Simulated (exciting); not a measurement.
# Ag (Silver) (Fm-3m) in exciting: further runs

Aim: see how the results for Ag (Silver) move with the level of theory and the settings. Levels: revPBE, BLYP. Tasks: band structure.

Program: exciting sodium. These are calculated values, not measurements. Logs are shortened: lines on timing, memory, paths and dates and some standing lists are left out, and cuts for length are marked.

## Step 1: The crystal as given

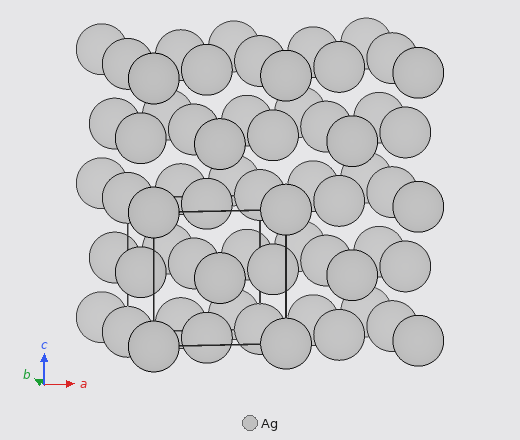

The structure, seen slightly off an axis (silver light grey).

## Step 2: Band structure, revPBE

Input file input.xml:

```xml
<input>
  <title>Ag</title>
  <structure speciespath="./" tshift="false">
    <crystal scale="1">
      <basevect>0.000000000000 3.860238041079 3.860238041079</basevect>
      <basevect>3.860238041079 0.000000000000 3.860238041079</basevect>
      <basevect>3.860238041079 3.860238041079 0.000000000000</basevect>
    </crystal>
    <species speciesfile="Ag.xml" rmt="2.3">
      <atom coord="0.000000000000 0.000000000000 0.000000000000"/>
    </species>
  </structure>
  <groundstate do="fromscratch" ngridk="11 11 11" rgkmax="9" gmaxvr="14" lmaxapw="10" lmaxmat="10" lmaxvr="8" xctype="GGA_PBE_R" stype="Fermi Dirac" swidth="0.00183747" nempty="12" ValenceRelativity="iora*" epsengy="1e-05" epspot="1e-05" maxscl="60" outputlevel="high"/>
  <properties>
    <bandstructure>
      <plot1d>
        <path steps="80">
          <point coord="0 0 0" label="G"/>
          <point coord="0.5 0 0.5" label="X"/>
          <point coord="0.5 0.25 0.75" label="W"/>
          <point coord="0.375 0.375 0.75" label="K"/>
          <point coord="0 0 0" label="G"/>
          <point coord="0.5 0.5 0.5" label="L"/>
          <point coord="0.625 0.25 0.625" label="U"/>
          <point coord="0.5 0.25 0.75" label="W"/>
          <point coord="0.5 0.5 0.5" label="L"/>
          <point coord="0.375 0.375 0.75" label="K" breakafter="true"/>
          <point coord="0.625 0.25 0.625" label="U"/>
          <point coord="0.5 0 0.5" label="X"/>
        </path>
      </plot1d>
    </bandstructure>
    <dos nwdos="300" winddos="-0.6 0.5" inttype="tetra" ngrdos="100" nsmdos="2"/>
  </properties>
</input>
```

Potentials or basis: all-electron LAPW+lo, shipped species files, valence relativity iora*.

Started as:

```console
OMP_NUM_THREADS=1 exciting_smp
```

INFO.OUT:

```text
================================================================================
EXCITING SODIUM started
[... 10 lines left out ...]

 Lattice vectors (cartesian) :
      0.0000000000      3.8602380411      3.8602380411
      3.8602380411      0.0000000000      3.8602380411
      3.8602380411      3.8602380411      0.0000000000

 Reciprocal lattice vectors (cartesian) :
     -0.8138339191      0.8138339191      0.8138339191
      0.8138339191     -0.8138339191      0.8138339191
      0.8138339191      0.8138339191     -0.8138339191

 Unit cell volume                           :     115.0461936135
 Brillouin zone volume                      :       2.1560923108

 Species :    1 (Ag)
     parameters loaded from                 :    Ag.xml
     name                                   :    silver
     nuclear charge                         :     -47.00000000
     electronic charge                      :      47.00000000
     atomic mass                            :  196631.69970000
     muffin-tin radius                      :       2.30000000
     # of radial points in muffin-tin       :     400

     atomic positions (lattice) :
       1 :   0.00000000  0.00000000  0.00000000

 Total number of atoms per unit cell        :       1

 Spin treatment                             :    spin-unpolarised

 Number of Bravais lattice symmetries       :      48
 Number of crystal symmetries               :      48

 k-point grid                               :      11   11   11
 Total number of k-points                   :      56
 k-point set is reduced with crystal symmetries

 R^MT_min * |G+k|_max (rgkmax)              :       9.00000000
 Species with R^MT_min                      :       1 (Ag)
 Maximum |G+k| for APW functions            :       3.91304348
 Maximum |G| for potential and density      :      14.00000000
 Polynomial order for pseudochg. density    :       9

 G-vector grid sizes                        :      25    25    25
 Total number of G-vectors                  :    5209

 Maximum angular momentum used for
     APW functions                          :      10
     computing H and O matrix elements      :      10
     potential and density                  :       8
     inner part of muffin-tin               :       2

 Total nuclear charge                       :     -47.00000000
 Total electronic charge                    :      47.00000000
 Total core charge                          :      28.00000000
 Total valence charge                       :      19.00000000

 Effective Wigner radius, r_s               :       0.83604296

 Number of empty states                     :      12
 Total number of valence states             :      22

 Maximum Hamiltonian size                   :     138
 Maximum number of plane-waves              :     125
 Total number of local-orbitals             :      13

 Exchange-correlation type                  :      21
     Revised PBE, Zhang-Yang, Phys. Rev. Lett. 80, 890 (1998)
     Generalised gradient approximation (GGA)

[... 10 lines left out ...]
* Groundstate module started                                                   *
********************************************************************************
 Output level for this task is set to high

++++++++++++++++++++++++++++++++++++++++++++++++++++++++++++++++++++++++++++++++
[... 5 lines left out ...]
+ SCF iteration number :    1                                                  +
++++++++++++++++++++++++++++++++++++++++++++++++++++++++++++++++++++++++++++++++
 Total energy                               :     -5310.25395474
 _______________________________________________________________
 Fermi energy                               :         0.33729183
 Kinetic energy                             :      5568.19775089
 Coulomb energy                             :    -10728.94129552
 Exchange energy                            :      -146.98851570
 Correlation energy                         :        -2.52189441
 Sum of eigenvalues                         :     -3178.32850119
 Effective potential energy                 :     -8746.52625208
 Coulomb potential energy                   :     -8551.72788426
 xc potential energy                        :      -194.79836782
 Hartree energy                             :      1641.53907131
 Electron-nuclear energy                    :    -11834.80602688
 Nuclear-nuclear energy                     :      -535.67433995
 Madelung energy                            :     -6453.07735339
 Core-electron kinetic energy               :         0.00000000

 DOS at Fermi energy (states/Ha/cell)       :         6.44255485

 Electron charges :
     core                                   :        28.00000000
     core leakage                           :         0.00000003
     valence                                :        19.00000000
     interstitial                           :         1.85182551
     charge in muffin-tin spheres :
                  atom     1    Ag          :        45.14817449
     total charge in muffin-tins            :        45.14817449
     total charge                           :        47.00000000

++++++++++++++++++++++++++++++++++++++++++++++++++++++++++++++++++++++++++++++++
+ SCF iteration number :    2                                                  +
++++++++++++++++++++++++++++++++++++++++++++++++++++++++++++++++++++++++++++++++
 Total energy                               :     -5315.56716649
 _______________________________________________________________
 Fermi energy                               :         0.32914109
 Kinetic energy                             :      5565.17870542
 Coulomb energy                             :    -10731.08612268
 Exchange energy                            :      -147.13707654
 Correlation energy                         :        -2.52267269
 Sum of eigenvalues                         :     -3180.07045694
 Effective potential energy                 :     -8745.24916236
 Coulomb potential energy                   :     -8550.25492825
 xc potential energy                        :      -194.99423411
 Hartree energy                             :      1645.15685448
 Electron-nuclear energy                    :    -11840.56863721
 Nuclear-nuclear energy                     :      -535.67433995
 Madelung energy                            :     -6455.95865855
 Core-electron kinetic energy               :         0.00000000
[... 377 lines left out ...]
++++++++++++++++++++++++++++++++++++++++++++++++++++++++++++++++++++++++++++++++
+ SCF iteration number :   13                                                  +
++++++++++++++++++++++++++++++++++++++++++++++++++++++++++++++++++++++++++++++++
 Total energy                               :     -5317.51466986
 _______________________________________________________________
 Fermi energy                               :         0.31440230
 Kinetic energy                             :      5563.54722175
 Coulomb energy                             :    -10731.35351529
 Exchange energy                            :      -147.18524577
 Correlation energy                         :        -2.52313055
 Sum of eigenvalues                         :     -3180.82473199
 Effective potential energy                 :     -8744.37195375
 Coulomb potential energy                   :     -8549.31436276
 xc potential energy                        :      -195.05759098
 Hartree energy                             :      1646.36481258
 Electron-nuclear energy                    :    -11842.04398792
 Nuclear-nuclear energy                     :      -535.67433995
 Madelung energy                            :     -6456.69633391
 Core-electron kinetic energy               :         0.00000000

 DOS at Fermi energy (states/Ha/cell)       :         9.54807533

 Electron charges :
     core                                   :        28.00000000
     core leakage                           :         0.00000003
     valence                                :        19.00000000
     interstitial                           :         1.74821346
     charge in muffin-tin spheres :
                  atom     1    Ag          :        45.25178654
     total charge in muffin-tins            :        45.25178654
     total charge                           :        47.00000000

 RMS change in effective potential (target) :  0.726628E-10  ( 0.100000E-04)
 Absolute change in total energy   (target) :  0.709979E-07  ( 0.100000E-04)
 Charge distance                   (target) :  0.998204E-10  ( 0.100000E-04)

++++++++++++++++++++++++++++++++++++++++++++++++++++++++++++++++++++++++++++++++
| Convergency criteria checked for the last 2 iterations                       +
| Convergence targets achieved. Performing final SCF iteration                 +
++++++++++++++++++++++++++++++++++++++++++++++++++++++++++++++++++++++++++++++++
 Total energy                               :     -5317.51466986
 _______________________________________________________________
 Fermi energy                               :         0.31440230
 Kinetic energy                             :      5563.54722175
 Coulomb energy                             :    -10731.35351529
 Exchange energy                            :      -147.18524577
 Correlation energy                         :        -2.52313055
 Sum of eigenvalues                         :     -3180.82473199
 Effective potential energy                 :     -8744.37195375
 Coulomb potential energy                   :     -8549.31436276
 xc potential energy                        :      -195.05759098
 Hartree energy                             :      1646.36481258
 Electron-nuclear energy                    :    -11842.04398792
 Nuclear-nuclear energy                     :      -535.67433995
 Madelung energy                            :     -6456.69633391
 Core-electron kinetic energy               :         0.00000000

 DOS at Fermi energy (states/Ha/cell)       :         9.54807533

 Electron charges :
     core                                   :        28.00000000
     core leakage                           :         0.00000003
     valence                                :        19.00000000
     interstitial                           :         1.74821346
     charge in muffin-tin spheres :
                  atom     1    Ag          :        45.25178654
     total charge in muffin-tins            :        45.25178654
     total charge                           :        47.00000000

++++++++++++++++++++++++++++++++++++++++++++++++++++++++++++++++++++++++++++++++
[... 9 lines left out ...]
| EXCITING SODIUM stopped                                                      =
================================================================================
```

Wall time 28 s (1 thread of Arm Neoverse V1, shared host); peak memory 0.1 GiB.

Results:

```
Free energy                                       : -144696.9483 eV
Band gap on the k mesh                            : none (metal or under the smearing width)
All electrons inside the program's atomic spheres : Ag 45.25 (radii Ag 2.3 bohr)
```

Levels at the corners of the path, in eV from the Fermi level:
```
point  band 7  band 8  band 9  band 10  band 11  band 12
    Γ   -5.07   -5.07   -4.03    -4.03    15.65    19.26
    X   -3.27   -3.03   -3.03     1.36     6.52    10.41
    W   -5.34   -4.03   -3.03     5.72     5.72     6.76
    K   -4.35   -3.81   -3.31     4.05     5.02     6.92
    Γ   -5.07   -5.07   -4.03    -4.03    15.65    19.26
    L   -5.09   -3.24   -3.24    -0.65     3.36    14.92
    U   -4.35   -3.81   -3.31     4.05     5.02     6.92
    W   -5.34   -4.03   -3.03     5.72     5.72     6.76
    L   -5.09   -3.24   -3.24    -0.65     3.36    14.92
    K   -4.35   -3.81   -3.31     4.05     5.02     6.92
    U   -4.35   -3.81   -3.31     4.05     5.02     6.92
    X   -3.27   -3.03   -3.03     1.36     6.52    10.41
```

States per cell in windows of 1 eV (zero at the Fermi level; states under -8 eV left out):
| from (eV) | total |
| --- | --- |
| -8.0 | 0.08 |
| -7.0 | 1.73 |
| -6.0 | 2.56 |
| -5.0 | 3.19 |
| -4.0 | 2.68 |
| -3.0 | 0.24 |
| -2.0 | 0.23 |
| -1.0 | 0.26 |
| 0.0 | 0.26 |
| 1.0 | 0.26 |
| 2.0 | 0.22 |
| 3.0 | 0.25 |
| 4.0 | 0.32 |
| 5.0 | 0.29 |
| 6.0 | 0.30 |
| 7.0 | 0.44 |

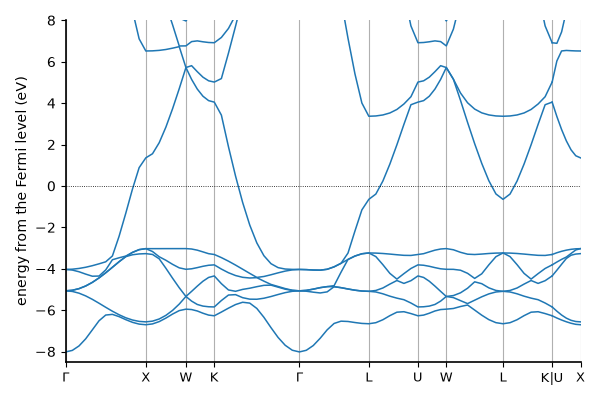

Bands along the path. Deeper bands lie below the picture.

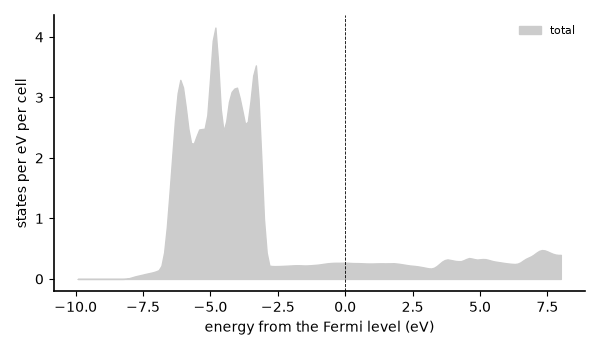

Density of states, up to where the computed bands end.

Caveat: the log's total energy holds no entropy term; the free energy is that total less TS from the occupations; the tetrahedron DOS on this energy grid can lose part of the weight of narrow d or f bands.

## Step 3: Band structure, BLYP

input.xml, as its differences from that of step 2:

```diff
@@ -12,3 +12,5 @@
   </structure>
-  <groundstate do="fromscratch" ngridk="11 11 11" rgkmax="9" gmaxvr="14" lmaxapw="10" lmaxmat="10" lmaxvr="8" xctype="GGA_PBE_R" stype="Fermi Dirac" swidth="0.00183747" nempty="12" ValenceRelativity="iora*" epsengy="1e-05" epspot="1e-05" maxscl="60" outputlevel="high"/>
+  <groundstate do="fromscratch" ngridk="11 11 11" rgkmax="9" gmaxvr="14" lmaxapw="10" lmaxmat="10" lmaxvr="8" stype="Fermi Dirac" swidth="0.00183747" nempty="12" ValenceRelativity="iora*" epsengy="1e-05" epspot="1e-05" maxscl="60" outputlevel="normal">
+    <libxc exchange="XC_GGA_X_B88" correlation="XC_GGA_C_LYP"/>
+  </groundstate>
   <properties>
@@ -32,3 +34,3 @@
     </bandstructure>
-    <dos nwdos="300" winddos="-0.6 0.5" inttype="tetra" ngrdos="100" nsmdos="2"/>
+    <dos nwdos="300" winddos="-0.6 0.5" inttype="tetra" ngrdos="100" nsmdos="1"/>
   </properties>
```

Potentials or basis: all-electron LAPW+lo, shipped species files, valence relativity iora*.

Started as:

```console
OMP_NUM_THREADS=1 exciting_smp
```

Wall time 26 s (1 thread of Arm Neoverse V1, shared host); peak memory 0.1 GiB.

It converged, with:

```yaml
Free_energy: -144706.4594 eV
Band_gap_on_the_k_mesh: none (metal or under the smearing width)
All_electrons_inside_the_program's_atomic_spheres: Ag 45.28 (radii Ag 2.3 bohr)
```

Levels at the corners of the path, in eV from the Fermi level:
```
point  band 6  band 7  band 8  band 9  band 10  band 11  band 12  band 13
    Γ   -5.21   -5.21   -5.21   -4.18    -4.18    15.87    19.22    19.22
    X   -6.69   -3.41   -3.17   -3.17     1.37     6.38    10.31    10.31
    W   -5.46   -5.46   -4.17   -3.17     5.70     5.70     6.48     8.11
    K   -5.95   -4.46   -3.96   -3.45     4.04     4.91     6.86    12.43
    Γ   -5.21   -5.21   -5.21   -4.18    -4.18    15.87    19.22    19.22
    L   -5.24   -5.24   -3.38   -3.38    -0.56     3.20    15.18    17.37
    U   -5.95   -4.46   -3.96   -3.45     4.04     4.91     6.86    12.43
    W   -5.46   -5.46   -4.17   -3.17     5.70     5.70     6.48     8.11
    L   -5.24   -5.24   -3.38   -3.38    -0.56     3.20    15.18    17.37
    K   -5.95   -4.46   -3.96   -3.45     4.04     4.91     6.86    12.43
    U   -5.95   -4.46   -3.96   -3.45     4.04     4.91     6.86    12.43
    X   -6.69   -3.41   -3.17   -3.17     1.37     6.38    10.31    10.31
```

States per cell in windows of 0.5 eV (zero at the Fermi level; states under -8 eV left out):
```tsv
from (eV)	total
-8.0	0.03
-7.5	0.05
-7.0	0.49
-6.5	1.57
-6.0	1.20
-5.5	1.50
-5.0	1.46
-4.5	1.56
-4.0	1.45
-3.5	0.96
-3.0	0.10
-2.5	0.11
-2.0	0.11
-1.5	0.11
-1.0	0.12
-0.5	0.13
0.0	0.13
0.5	0.13
1.0	0.13
1.5	0.13
2.0	0.12
2.5	0.10
3.0	0.12
3.5	0.17
4.0	0.15
4.5	0.16
5.0	0.15
5.5	0.14
6.0	0.14
6.5	0.18
7.0	0.25
7.5	0.20
```

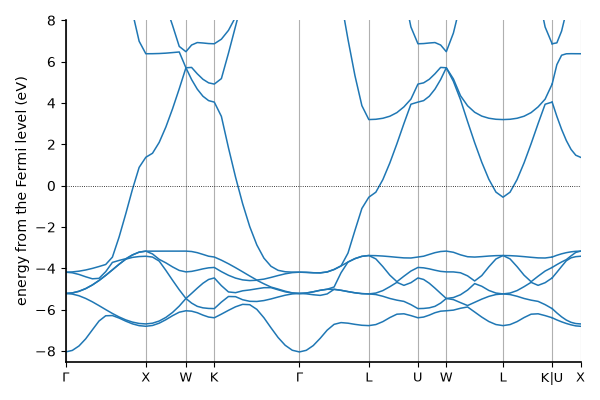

Bands along the path. Deeper bands lie below the picture.

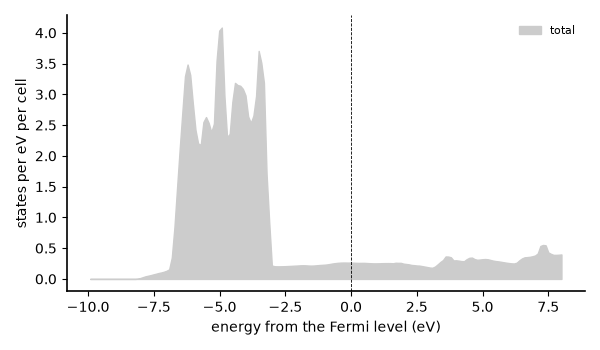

Density of states, up to where the computed bands end.

Caveat: the log's total energy holds no entropy term; the free energy is that total less TS from the occupations; the tetrahedron DOS on this energy grid can lose part of the weight of narrow d or f bands.

## Step 4: For comparison

An earlier run on the cell as given: functional PBE; potentials or basis all-electron LAPW+lo, shipped species files, valence relativity iora*; rgkmax 9; k mesh 11 × 11 × 11; occupations fermi-dirac, width 0.05 eV; no spin polarisation.

- Band gap on the k mesh: none (metal or under the smearing width)
- All electrons inside the program's atomic spheres: Ag 45.25 (radii Ag 2.3 bohr)

## Step 5: The runs side by side

```tsv
task	level	outputlevel	gap on the mesh (eV)
band structure	revPBE	high	none
band structure	BLYP	normal	none
single point	PBE	-	none
```

Alike in all rows: potentials or basis all-electron LAPW+lo, shipped species files, valence relativity iora*; no spin polarisation; cell as given; k mesh 11 × 11 × 11; smearing fermi-dirac 0.05 eV; rgkmax 9.

Every run on the cell as given and a fine mesh finds a metal.

Caveats: the free energy is that total less TS from the occupations; the tetrahedron DOS on this energy grid can lose part of the weight of narrow d or f bands (some runs).

Compare energies only between runs with the same functional and basis.
